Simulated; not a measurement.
Run report: Ru, single-point calculation

The run: single-point calculation of Ru (P-3m1, 2 atoms in the cell). Method and program: DFT PBEsol, scalar-relativistic, plane waves, PAW, no spin polarisation.

The structure derives from an entry of the Crystallography Open Database. It belongs to a series of runs on one base structure; here: mode 6 (264.9 1/cm) frozen in, largest displacement +0.125 A. Figures and captions count atoms from 1; the log counts them from 0 in places.

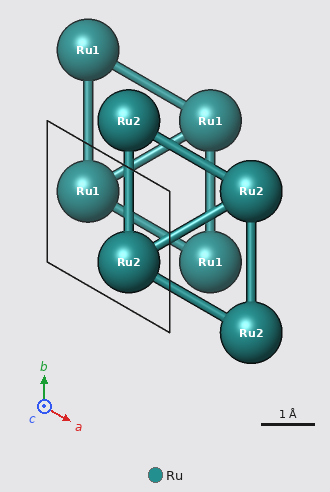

**Figure 1.** The structure (ball-and-stick view of the cell of the calculation, repeated 2 × 2 × 1, along the c axis; atoms are numbered from 1 in the order of the input).

Input
```yaml
crystal:
  lattice:
    - [2.6895239996, 0.0, 0.0]
    - [-1.3447619998, 2.3291961077, 0.0]
    - [0.0, 0.0, 4.2519209508]
  atoms:
    - { symbol: Ru, position: [0.3333333333, 0.6666666667, 0.2206015231] }
    - { symbol: Ru, position: [0.6666666667, 0.3333333333, 0.7793984769] }
basis:
  ecutwfc: 420
kpoints:
  mp_grid: { grid: [24, 24, 14] }
hamiltonian:
  xc: pbesol
scf:
  occupations: { method: gaussian, width: 0.15 }
output:
  forces: true
  stress: true
  eigenvalues: true
  write_density: true
  write_potential: true
  elf: true
  volumetric_format: npy
```

Machine: 2 threads of AMD EPYC (Zen 3), 189 GiB of memory available, shared host.

Launched with:
```bash
dft run input.yaml --threads 2 --pin off --max-ram 5120MiB --backend cpu --events-out ev --progress --plain --runs-dir out
```

The program's output
```
Engine: dft, x86_64-unknown-linux-gnu
Pseudopotentials: kind: paw
Pseudopotential: Ru, paw, valence charge 16, recommended cutoff 420 eV (normal), Ru.paw
Functional definition: PBEsol
  exchange = pbesol_x
  correlation = pbesol_c
Crystal: 2 atoms, lattice volume = 26.636 Å³
Basis set: ecut = 420 eV, 537 PW (Γ), exchange–correlation on 36×36×60 points (8 copies of the dense FFT grid, shifted against one another)
Bands: 20, of which v1, the nominal top of the filled ones, is band 16 counted from 1 (15 counted from 0)
Symmetry: 12 space group operations
Space group: P-3m1 (ITA 164), of the structure as read, at distance tolerance 3.0e-5 Å
k-points: 776 of 8064
Non-local potential: Ru, projectors of the file, l = 0: 3, l = 1: 2, l = 2: 2, l = 3: 1
PAW form: soft (Blöchl's): semilocal exchange-correlation on the pseudo side does not see the compensation charge
PAW frozen core: Ru, regenerated for the run's functional, and the local potential with it (the file was generated under x = pbe(κ = 0.804, μ = 0.2195149727645171), c = pbe(β = 0.06672455060314922))
PAW one-centre angular grid: Ru, 590 points (default); XC on 64 Gauss nodes
Initial density: superposition of atomic densities (neutral atoms: chi_scale 0, normalization atom), corrected by the library's trained network
Initial wavefunctions: pseudopotential atomic-orbital guess
Functional: x = pbesol(κ = 0.804, μ = 0.12345679012345678), c = pbesol(β = 0.046)
SCF iter   1: F=—  HF=-11632.578841 eV  |F-HF|=—  |Δ(HF+E_count)|=         —  Δρ=1.18e-2  dr2=2.27e-2  ethr=1.77e-3  ⟨swp⟩=5.0  Hψ=61024  notcnv=0
preconditioner: auto → none  [metal: Δε(μ)=0.001 eV  Ē_g=6.172 eV  σ=0.150 eV  W_gap=0.00  n_scr=8 (ndim 8)  ℏωp=28.8 eV  f_vac=0.000  D(μ)=1.84/eV (n_scr^D=22)  sad-step TF]
SCF iter   2: F=—  HF=-11632.574853 eV  |F-HF|=—  |Δ(HF+E_count)|=   3.99e-3  Δρ=6.19e-3  dr2=5.94e-3  ethr=7.08e-5  ⟨swp⟩=2.6  Hψ=29247  notcnv=0
SCF iter   3: F=—  HF=-11632.573715 eV  |F-HF|=—  |Δ(HF+E_count)|=   1.14e-3  Δρ=5.04e-4  dr2=9.94e-5  ethr=1.86e-5  ⟨swp⟩=2.0  Hψ=21606  notcnv=0
SCF iter   4: F=—  HF=-11632.573752 eV  |F-HF|=—  |Δ(HF+E_count)|=   3.72e-5  Δρ=5.31e-4  dr2=2.19e-4  ethr=3.11e-7  ⟨swp⟩=2.9  Hψ=35113  notcnv=0
SCF iter   5: F=—  HF=-11632.573695 eV  |F-HF|=—  |Δ(HF+E_count)|=   5.71e-5  Δρ=6.04e-5  dr2=6.81e-7  ethr=3.11e-7  ⟨swp⟩=2.0  Hψ=21876  notcnv=0
SCF iter   6: F=-11632.573695 eV  HF=-11632.573695 eV  |F-HF|=9.55e-9  |Δ(HF+E_count)|=   8.77e-8  Δρ=1.05e-5  dr2=1.55e-8  ethr=3.13e-10  ⟨swp⟩=10.4  Hψ=114997  notcnv=0
SCF 1 converged in 6 iterations: F = -11632.573695 eV  dr2 = 1.55e-8
  Residual-converged pass: ⟨swp⟩=1.0  Hψ=18628  notcnv=0  max |occ|·‖R‖ = 7.1e-9 eV (tolerance 1.0e-8 eV)  dr2=1.55e-8  dr2_onsite=1.90e-9  max |Δocc| = 3.3e-10
  greatest PAW one-centre occupation: 0.998 electrons in one spin orbital (limit 2), on the Ru atom at site 1 (counted from 0), in its partial waves of l = 0
SCF converged after 6 iterations
Free energy (F): -11632.573695 eV
Harris-Foulkes:  -11632.573695 eV  (|F-HF|=9.55e-9)
Internal energy: -11632.552735 eV  (E = F + TS)
E sigma→0 (E₀):  -11632.563215 eV
Entropy (-TS):   -0.020960 eV (-10.480 meV/atom)
Fermi energy:    24.034403 eV
--- Per-component energies (eV) ---
  E_band       = -95.480734
  E_kinetic    = 1032.706747
  E_local      = -2574.015939  (includes V_loc(G=0)·N_el)
  E_nonlocal   = 690.476154
  E_hartree    = 840.067075
  E_xc         = -380.395307
  E_vxc        = -479.285977  (∫ρ·V_xc dr)
  E_paw        = -6799.368266  (= ΣΔE_a)
  E_vpaw       = -445.499536  (= ΣTr[D̂ρ^β])
  E_aug_tail   = -0.000394  (compensation charges beyond the density's cutoff)
  E_ewald      = -4442.529397
  E_core_change = 0.506592  (= ΣΔE_core)
  E_smearing   = -0.020960  (= −TS)
  E_closure    = 0.000000  (closes the sum)
  Σ components = -11632.573695   (vs F -11632.573695, Δ=0.00e0)
--- Forces (eV/Å), atoms counted from 1 ---
  atom   1  Ru     0.00000000    -0.00000000     3.84684524
  atom   2  Ru    -0.00000000     0.00000000    -3.84684524
  max |Σ_I F_I| component: 4.63e-18 eV/Å
--- Stress (GPa, compression-positive) ---
        7.074737       0.000000       0.000000
        0.000000       7.074737       0.000000
        0.000000       0.000000      23.524795
  P = ⅓ Tr σ = 12.5581 GPa (125.581 kbar)
--- Band table (eV; the first three rows and the last of 776) ---
  k-point 0: bands = ["-49.2223", "-48.8983", "-19.8440", "-18.7758", "-18.7758", "-18.5033", "-18.5033", "-18.4154", "15.8262", "17.2969", "20.9621", "20.9621", "21.2622", "21.2622", "21.5146", "22.9935", "22.9935", "25.4290", "25.4290", "25.6821"]
  k-point 1: bands = ["-49.2204", "-48.9002", "-19.8323", "-18.7743", "-18.7743", "-18.5048", "-18.5048", "-18.4285", "15.8836", "17.3148", "20.9221", "20.9221", "21.2715", "21.2715", "21.4779", "23.0347", "23.0347", "25.4341", "25.4341", "25.4761"]
  k-point 2: bands = ["-49.2152", "-48.9057", "-19.7983", "-18.7702", "-18.7702", "-18.5091", "-18.5091", "-18.4666", "16.0525", "17.3660", "20.8402", "20.8402", "21.2646", "21.2646", "21.3695", "23.1589", "23.1589", "24.9413", "25.4422", "25.4422"]
  k-point 775: bands = ["-48.9294", "-48.9294", "-19.5886", "-19.5886", "-19.3934", "-19.0012", "-18.6206", "-18.6206", "18.8113", "19.0994", "19.0994", "20.4806", "21.0803", "21.0803", "21.7397", "23.6412", "25.1590", "25.1590", "32.5358", "32.5358"]
```

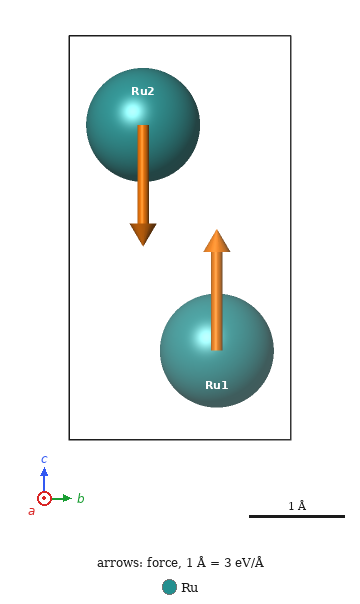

**Figure 2.** Forces on the atoms as orange arrows (ball-and-stick view of the cell of the calculation, along the a axis; atoms are numbered from 1 in the order of the input). The largest act on Ru1, Ru2 (3.85 eV/Å). The geometry is not a stationary point of this energy.

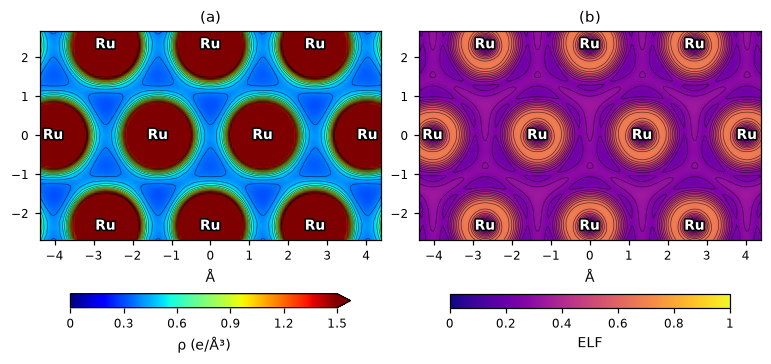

**Figure 3.** (a) valence electron density; (b) electron localisation function on the (001) plane of the conventional cell. The section cuts through Ru sites. Ru–Ru (2.69 Å): the density is about 0.41 e/Å³ at the midpoint; the ELF is about 0.30 at the midpoint (no localised pair between them). Away from the nuclei the density in this plane falls to 0.31 e/Å³ at its lowest. The strong features right at Ru lie inside the PAW spheres (semicore, d or f shells) and say nothing about bonding. In a PAW calculation such maps are meaningful between the atoms, not at the nuclei.

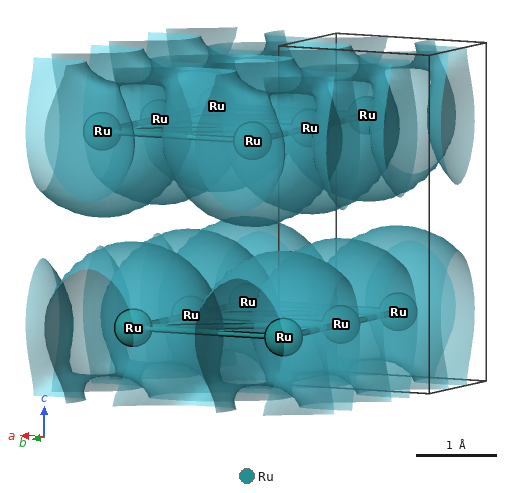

**Figure 4.** Isosurface of the valence pseudo-density at 0.5 e/Å³ (cyan), seen at an oblique angle. Sticks mark near contacts. The outline is the cell set on symmetry axes. At this value the density is joined into sheets; it holds about 85 % of the electrons treated as valence (semicore included). It is pinched off along the Ru–Ru (2.69 Å) contacts. On the grid the lowest density along these lines, outside the cores, is 0.64 e/Å³ (Ru–Ru, 2.44 Å) and 0.41 e/Å³ (Ru–Ru, 2.69 Å).

Summary

- outcome: converged
- space group (tolerance 0.01 Å): P-3m1 (164)
- electrons treated: 32
- free energy: −11632.5737 eV
- Fermi energy: 24.034 eV
- gap on the k-point mesh: none (metallic)
- pressure: 12.56 GPa
- largest force (length of the vector): 3.847 eV/Å
- wall time: 26 s (CPU time 51 s)
- peak memory: 0.62 GiB
